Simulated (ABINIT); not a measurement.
**Band-structure run of Mo2N (part 1 of 3)**

The run: band-structure run of Mo2N (R-3m, 3 atoms in the cell). Method and program: Kohn-Sham DFT of a periodic cell, TB-mBJ, JTH PAW LDA v2.0, no spin polarisation (ABINIT 10.8.3).

The structure derives from a Materials Project entry.

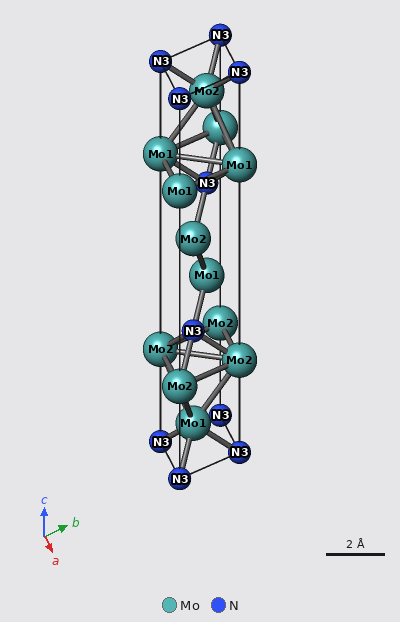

The structure as given in the input (ball-and-stick view of the cell 3 times as large as that of the calculation, set on its symmetry axes, seen at an oblique angle; atoms are numbered from 1 in the order of the input). An atom can appear more than once, as a periodic image.

### Input file
```
ndtset 2

pp_dirpath "./"
pseudos "Mo.LDA_PW-JTH.xml, N.LDA_PW-JTH.xml"

acell 9.9617008428 9.9617008428 9.9617008428
rprim
     0.2733149574     0.1577984642     0.9488933443
    -0.2733149574     0.1577984642     0.9488933443
     0.0000000000    -0.3155969284     0.9488933443
ntypat 2
znucl 42 7
natom 3
typat 1 1 2
xred
     0.7571085200     0.7571085200     0.7571085200
     0.2428914800     0.2428914800     0.2428914800
     0.0000000000     0.0000000000     0.0000000000

ecut 31.0
pawecutdg 53.0

ixc -208012
usekden 1
pawxcdev 0

occopt 3
tsmear 0.05 eV

nstep 100
diemix 0.3
optforces 0
optstress 0

iomode 3
prtwf 0
prteig 0
prtebands 0
prtden1 1
prtkden1 1
prtvha1 1
prtvclmb1 1
prtpot1 1

kptopt1 1
ngkpt1 6 6 6
nshiftk1 1
shiftk1 0.0 0.0 0.0
nband1 21
tolvrs1 1.0e-7

iscf2 -2
getden2 1
getkden2 1
nband2 27
nbdbuf2 4
tolwfr2 1.0e-11
kptopt2 -2
ndivsm2 8
prteig2 1
prtvol2 -3
kptbounds2
     0.0000000000     0.0000000000     0.0000000000
     0.5000000000     0.0000000000     0.0000000000
     0.5000000000     0.1851032094    -0.1851032094
```

Command:
```bash
abinit run.abi > log 2>&1
```

### What the program printed
```
.Version 10.8.3 of ABINIT
 DATASET    1 : space group R-3 m (#166); Bravais hR (rhombohedral)
================================================================================
 Values of the parameters that define the memory need for DATASET  1.
     intxc =       0    ionmov =       0      iscf =       7    lmnmax =      18
     lnmax =       6     mgfft =      50  mpssoang =       3    mqgrid =    3001
     natom =       3  nloc_mem =       2    nspden =       1   nspinor =       1
    nsppol =       1      nsym =      12    n1xccc =       1    ntypat =       2
    occopt =       3   xclevel =       2
       mpw =        2018          nfft =      125000          nkpt =          32
 PAW method is used; the additional fine FFT grid is defined by:
   mgfftf=        72    nfftf =    373248
================================================================================
================================================================================

 DATASET    2 : space group R-3 m (#166); Bravais hR (rhombohedral)
================================================================================
 Values of the parameters that define the memory need for DATASET  2.
     intxc =       0    ionmov =       0      iscf =      -2    lmnmax =      18
     lnmax =       6     mgfft =      50  mpssoang =       3    mqgrid =    3001
     natom =       3  nloc_mem =       2    nspden =       1   nspinor =       1
    nsppol =       1      nsym =      12    n1xccc =       1    ntypat =       2
    occopt =       3   xclevel =       2
       mpw =        2016          nfft =      125000          nkpt =          22
 PAW method is used; the additional fine FFT grid is defined by:
   mgfftf=        72    nfftf =    373248
================================================================================
================================================================================

--------------------------------------------------------------------------------
------------- Echo of variables that govern the present computation ------------
--------------------------------------------------------------------------------
 -outvars: echo values of preprocessed input variables --------
            acell      9.9617008428E+00  9.9617008428E+00  9.9617008428E+00 Bohr
              amu      9.59400000E+01  1.40067400E+01
           diemix      3.00000000E-01
             ecut      3.10000000E+01 Hartree
           getden1          0
           getden2          1
          getkden1          0
          getkden2          1
             iscf1          7
             iscf2         -2
              ixc     -208012
           jdtset        1    2
           kptopt1          1
           kptopt2         -2
         kptrlatt        6    0    0      0    6    0      0    0    6
          kptrlen1     3.26721821E+01
          kptrlen2     3.00000000E+01
            natom           3
            nband1         21
            nband2         27
           nbdbuf1          0
           nbdbuf2          4
           ndtset           2
           ndivsm1          0
           ndivsm2          8
            ngfft          50      50      50
          ngfftdg          72      72      72
             nkpt1         32
             nkpt2         22
            nstep         100
             nsym          12
           ntypat           2
           occopt           3
        optforces           0
        optstress           0
        pawecutdg      5.30000000E+01 Hartree
         pawxcdev           0
        prtebands           0
           prteig1          0
           prteig2          1
          prtkden           1
           prtpot1          1
           prtpot2          0
         prtvclmb1          1
         prtvclmb2          0
           prtvha1          1
           prtvha2          0
           prtvol1          0
           prtvol2         -3
            prtwf           0
            rprim      2.7331495740E-01  1.5779846420E-01  9.4889334430E-01
                      -2.7331495740E-01  1.5779846420E-01  9.4889334430E-01
                       0.0000000000E+00 -3.1559692840E-01  9.4889334430E-01
           shiftk1     0.00000000E+00  0.00000000E+00  0.00000000E+00
           shiftk2     5.00000000E-01  5.00000000E-01  5.00000000E-01
          spgroup         166
           tolvrs1     1.00000000E-07
           tolvrs2     0.00000000E+00
           tolwfr1     0.00000000E+00
           tolwfr2     1.00000000E-11
           tsmear      1.83746611E-03 Hartree
            typat      1  1  2
          usekden           1
           useylm           1
           xangst     -7.6994306990E-17 -1.6085677586E-16  1.1361388657E+01
                      -2.9851150998E-18  9.7540218041E-18  3.6448995526E+00
                       0.0000000000E+00  0.0000000000E+00  0.0000000000E+00
            xcart     -1.4549815346E-16 -3.0397525187E-16  2.1469912972E+01
                      -5.6410499929E-18  1.8432429836E-17  6.8878619108E+00
                       0.0000000000E+00  0.0000000000E+00  0.0000000000E+00
             xred      7.5710852000E-01  7.5710852000E-01  7.5710852000E-01
                       2.4289148000E-01  2.4289148000E-01  2.4289148000E-01
                       0.0000000000E+00  0.0000000000E+00  0.0000000000E+00
            znucl       42.00000    7.00000

================================================================================

 chkinp: Checking input parameters for consistency, jdtset=   1.

 chkinp: Checking input parameters for consistency, jdtset=   2.

================================================================================
== DATASET  1 ==================================================================

--- !DatasetInfo
iteration_state: {dtset: 1, }
dimensions: {natom: 3, nkpt: 32, mband: 21, nsppol: 1, nspinor: 1, nspden: 1, mpw: 2018, }
cutoff_energies: {ecut:  31.0, pawecutdg:  53.0, }
electrons: {nelect:   3.30000000E+01, charge:   0.00000000E+00, occopt:   3.00000000E+00, tsmear:   1.83746611E-03, }
meta: {optdriver: 0, ionmov: 0, optcell: 0, iscf: 7, paral_kgb: 0, }
...

 Real(R)+Recip(G) space primitive vectors, cartesian coordinates (Bohr,Bohr^-1):
 R(1)=  2.7226818  1.5719411  9.4525916  G(1)=  0.1836425  0.1060260  0.0352637
 R(2)= -2.7226818  1.5719411  9.4525916  G(2)= -0.1836425  0.1060260  0.0352637
 R(3)=  0.0000000 -3.1438822  9.4525916  G(3)=  0.0000000 -0.2120521  0.0352637
 Unit cell volume ucvol=  2.4273662E+02 bohr^3
 Angles (23,13,12)=  3.17232435E+01  3.17232435E+01  3.17232435E+01 degrees

 Coarse grid specifications (used for wave-functions):

 getcut: wavevector=  0.0000  0.0000  0.0000  ngfft=  50  50  50
         ecut(hartree)=     31.000   => boxcut(ratio)=   2.00314

 Fine grid specifications (used for densities):

 getcut: wavevector=  0.0000  0.0000  0.0000  ngfft=  72  72  72
         ecut(hartree)=     53.000   => boxcut(ratio)=   2.20605

 getcut : COMMENT -
  Note that boxcut > 2.2 ; recall that boxcut=Gcut(box)/Gcut(sphere) = 2
  is sufficient for exact treatment of convolution.
  Such a large boxcut is a waste : you could raise ecut
  e.g. ecut=   64.483052 Hartrees makes boxcut=2

--- Pseudopotential description ------------------------------------------------
- pspini: atom type   1  psp file is ./Mo.LDA_PW-JTH.xml
 Pseudopotential format is: paw10
 basis_size (lnmax)=  6 (lmn_size= 18), orbitals=   0   0   1   1   2   2
 Spheres core radius: rc_sph= 2.20740211
 Shapefunction is SIN type: shapef(r)=[sin(pi*r/rshp)/(pi*r/rshp)]**2
 Radius for shape functions =  1.91008465
 Compensation charge density is not taken into account in XC energy/potential

- pspini: atom type   2  psp file is ./N.LDA_PW-JTH.xml
 Pseudopotential format is: paw10
 basis_size (lnmax)=  4 (lmn_size=  8), orbitals=   0   0   1   1
 Spheres core radius: rc_sph= 1.20497474
 Shapefunction is SIN type: shapef(r)=[sin(pi*r/rshp)/(pi*r/rshp)]**2
 Radius for shape functions =  1.00243812
 Compensation charge density is not taken into account in XC energy/potential

   1.89184767E+03                                ecore*ucvol(ha*bohr**3)
--------------------------------------------------------------------------------

================================================================================

--- !BeginCycle
iteration_state: {dtset: 1, }
solver: {iscf: 7, nstep: 100, nline: 4, wfoptalg: 10, }
tolerances: {tolvrs: 1.00E-07, }
...

     iter   Etot(hartree)      deltaE(h)  residm     vres2
 ETOT  1  -125.10378627819    -1.251E+02 1.881E+00 9.503E+03
 ETOT  2  -124.56975015080     5.340E-01 5.773E-02 1.386E+04
 ETOT  3  -124.82065840576    -2.509E-01 2.306E-02 8.281E+03
 ETOT  4  -125.42811369487    -6.075E-01 6.900E-03 2.130E+03
 ETOT  5  -126.01747414685    -5.894E-01 1.096E-02 7.473E+02
 ETOT  6  -125.86495109682     1.525E-01 4.481E-03 9.340E+01
 ETOT  7  -125.79498124610     6.997E-02 1.882E-03 3.079E+01
 ETOT  8  -125.80957884252    -1.460E-02 2.918E-03 1.287E+01
 ETOT  9  -125.82833974538    -1.876E-02 4.524E-04 4.943E+00
 ETOT 10  -125.82491725392     3.422E-03 6.707E-04 2.282E+00
 ETOT 11  -125.82530260331    -3.853E-04 5.363E-04 1.120E+00
 ETOT 12  -125.82518160848     1.210E-04 6.913E-04 5.486E-01
 ETOT 13  -125.82525525572    -7.365E-05 4.457E-04 2.687E-01
 ETOT 14  -125.82527176432    -1.651E-05 5.090E-04 1.314E-01
 ETOT 15  -125.82526365521     8.109E-06 2.752E-04 6.444E-02
 ETOT 16  -125.82524745284     1.620E-05 2.875E-04 3.154E-02
 ETOT 17  -125.82525262956    -5.177E-06 1.370E-04 1.546E-02
 ETOT 18  -125.82525431397    -1.684E-06 1.350E-04 7.579E-03
 ETOT 19  -125.82525679619    -2.482E-06 5.942E-05 3.711E-03
 ETOT 20  -125.82525692617    -1.300E-07 5.669E-05 1.819E-03
 ETOT 21  -125.82525811501    -1.189E-06 2.565E-05 8.912E-04
 ETOT 22  -125.82525755541     5.596E-07 3.077E-05 4.367E-04
 ETOT 23  -125.82525733133     2.241E-07 2.117E-05 2.140E-04
 ETOT 24  -125.82525798827    -6.569E-07 2.559E-05 1.049E-04
 ETOT 25  -125.82525760603     3.822E-07 1.727E-05 5.137E-05
 ETOT 26  -125.82525758601     2.002E-08 2.106E-05 2.517E-05
 ETOT 27  -125.82525753967     4.634E-08 1.394E-05 1.233E-05
 ETOT 28  -125.82525757746    -3.779E-08 1.717E-05 6.044E-06
 ETOT 29  -125.82525756399     1.347E-08 1.116E-05 2.961E-06
 ETOT 30  -125.82525757156    -7.573E-09 1.388E-05 1.451E-06
 ETOT 31  -125.82525757462    -3.062E-09 8.875E-06 7.111E-07
 ETOT 32  -125.82525756830     6.326E-09 1.116E-05 3.485E-07
 ETOT 33  -125.82525754612     2.218E-08 7.017E-06 1.708E-07
 ETOT 34  -125.82525751861     2.751E-08 8.916E-06 8.367E-08

 At SCF step   34       vres2   =  8.37E-08 < tolvrs=  1.00E-07 =>converged.

Result for kinetic energy density :

--------------------------------------------------------------------------------
 Total kinetic energy density [Ha/Bohr^3]
)     Maximum=    2.3410E+00  at reduced coord.    0.0000    0.0000    0.0000
)     Minimum=    9.0084E-03  at reduced coord.    0.5000    0.5000    0.5000
   Integrated=    2.5323E+01
--------------------------------------------------------------------------------

--- !ResultsGS
iteration_state: {dtset: 1, }
comment   : Summary of ground state results
lattice_vectors:
- [  2.7226818,   1.5719411,   9.4525916, ]
- [ -2.7226818,   1.5719411,   9.4525916, ]
- [  0.0000000,  -3.1438822,   9.4525916, ]
lattice_lengths: [   9.96170,    9.96170,    9.96170, ]
lattice_angles: [ 31.723,  31.723,  31.723, ] # degrees, (23, 13, 12)
lattice_volume:   2.4273662E+02
convergence: {deltae:  2.751E-08, res2:  8.367E-08, residm:  8.916E-06, diffor:  0.000E+00, }
etotal    :  -1.25825258E+02
entropy   :   0.00000000E+00
fermie    :   5.13782576E-01
cartesian_stress_tensor: null
pressure_GPa: null
xred      :
- [  7.5711E-01,   7.5711E-01,   7.5711E-01, Mo]
- [  2.4289E-01,   2.4289E-01,   2.4289E-01, Mo]
- [  0.0000E+00,   0.0000E+00,   0.0000E+00,  N]
cartesian_forces: null
force_length_stats: {min: null, max: null, mean: null, }
...

 Integrated electronic density in atomic spheres:
 ------------------------------------------------
 Atom  Sphere_radius  Integrated_density
    1        2.20740         11.33066556
    2        2.20740         11.33066556
    3        1.20497          2.55001475

================================================================================

 ----iterations are completed or convergence reached----

 Mean square residual over all n,k,spin=   15.238E-09; max=  89.157E-07
 reduced coordinates (array xred) for    3 atoms
       0.757108520000      0.757108520000      0.757108520000
       0.242891480000      0.242891480000      0.242891480000
       0.000000000000      0.000000000000      0.000000000000
 rms dE/dt=  0.0000E+00; max dE/dt=  0.0000E+00; dE/dt below (all hartree)
    1       0.000000000000      0.000000000000      0.000000000000
    2       0.000000000000      0.000000000000      0.000000000000
    3       0.000000000000      0.000000000000      0.000000000000
```

Cost: the TB-mBJ band structure behind this (3 atoms in its input) took 23 min (wall time) on one thread of Arm Neoverse V1. The host was shared with other jobs, which can slow a run.
